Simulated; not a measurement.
# LiPd: crystal structure

LiPd in the cubic space group Pm3̄m, a = 2.939 Å. The picture shows the structure after relaxing cell and atoms with PBEsol.

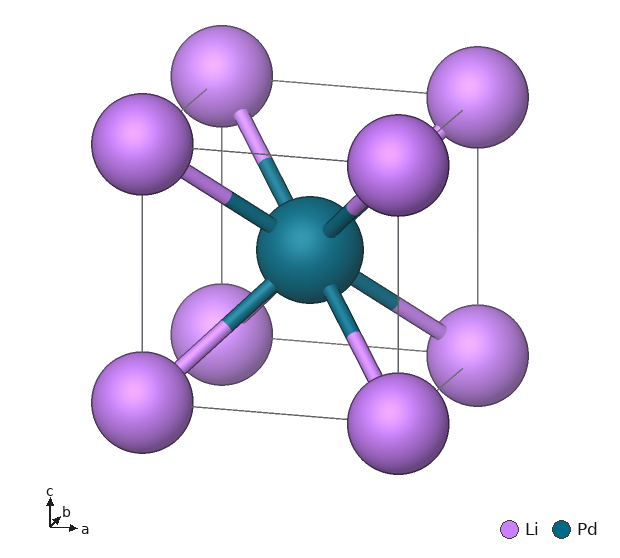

Thin lines mark the conventional cell.

Around each Li lie eight Pd, at the corners of a regular cube, 2.55 Å away. Each Pd has eight Li neighbours, 2.55 Å away, at the corners of a regular cube.

The conventional cell holds 1 formula unit in 25.4 Å³, which makes a density of 7.42 g/cm³.

Measured cost: 1.9 s on 4 threads of Arm Neoverse V2, shared host (cell relaxation, PBEsol, LiPd, 2 atoms, k-mesh 14×14×14, cutoff 420 eV).
